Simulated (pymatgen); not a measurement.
# X-ray and neutron powder patterns of BaBiClO₂

BaBiClO₂, tetragonal, space group I4mm (No. 107); a = 4.097 Å and c = 13.808 Å (computed by DFT). The two patterns below are simulations from the same structure, for Cu Kα radiation (1.5418 Å) and neutrons of 2.52 Å (without magnetic scattering). The axis Q = 4π sin θ/λ doesn’t depend on the wavelength, so lines of the same planes stand at the same place.

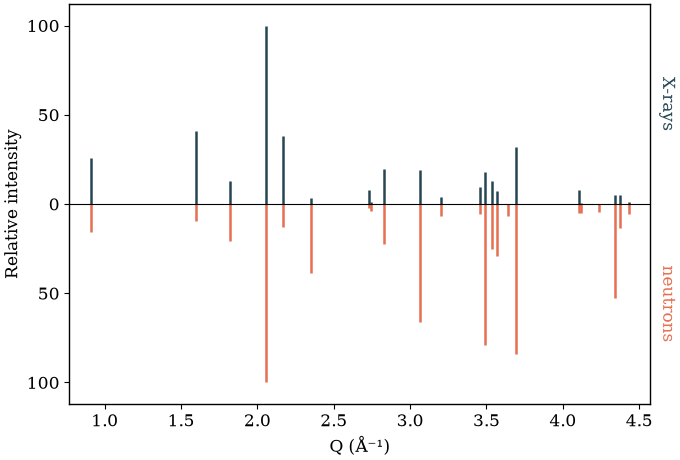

(103), at d = 3.060 Å, is the strongest line with both in the range shown. (116) goes from 18 % with X-rays to 79 % with neutrons. (101) goes from 41 % with X-rays to 9 % with neutrons. X-rays scatter from electrons, so Bi with 83 of them outweighs O with 8, and the atoms' scattering falls off towards high Q. Neutrons scatter from nuclei, without such a fall-off, and with scattering lengths that have nothing to do with the number of electrons: 8.5 fm for Bi, 5.1 fm for Ba, 9.6 fm for Cl and 5.8 fm for O. The X-ray pattern was computed with B factors of 0.9 to 1.9 Å², the neutron pattern with the atoms at rest. Both patterns are scaled to their strongest line in the range shown; lines under about 0.5 % are missing. Whether BaBiClO₂ takes this structure at room conditions isn't tested here.

Wall times of the underlying runs (pymatgen, BaBiClO2), all on 1 thread of Arm Neoverse V2, shared host:

| run | wall time |
| --- | --- |
| X-ray powder pattern | 1.3 s |
| neutron powder pattern | 1.3 s |
